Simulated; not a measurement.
# How NMR lines of Na₄CoO₃ move with temperature

Na₄CoO₃ in the monoclinic space group Cc. Its Co ions each carry a spin of 3/2, and some of their spin density reaches the other nuclei. That density was computed with PBEsol (U = 3.3 eV on Co), relaxed atoms and all moments parallel, and scaled down to the polarisation that a field gives above the ordering temperature, as S(S + 1)/(T − θ), with θ set to zero, which leaves the size of the shifts rough.

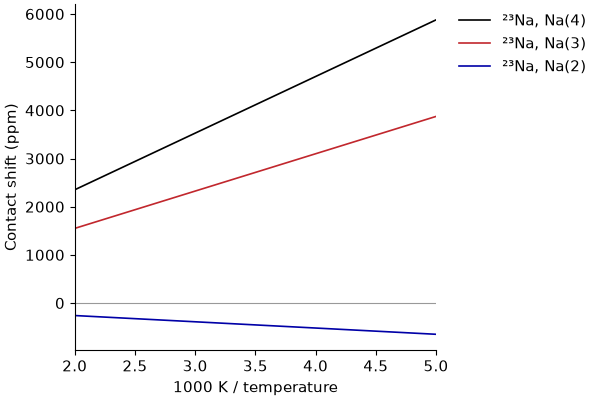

Of the nuclei drawn, Na(4) shifts most, from 5340 ppm at 220 K to 2450 ppm at 480 K. Nearest Co atoms: two at 3.27 Å from Na(4); one at 2.96 Å from Na(3); one at 3.06 Å from Na(2). With θ = 0 the plot gives straight lines through the origin (Curie's law). Where the moments couple, real lines miss it. O is not drawn. Where the shift is negative, as on Na(2), the spin density at the nucleus points against the moments. Ordinary chemical shifts hardly change with temperature, so such a plot tells the two apart. Orbital shifts and those from an anisotropic g aren't included. The moment is taken as spin alone, though Co in this state can carry an orbital part.

The run (SCF and fields at the nuclei, PBEsol+U, spin-polarised, Na4CoO3, 16 atoms, k-mesh 5×5×3, cutoff 420 eV) took 1.8 min on 4 threads of Arm Neoverse N1, shared host.
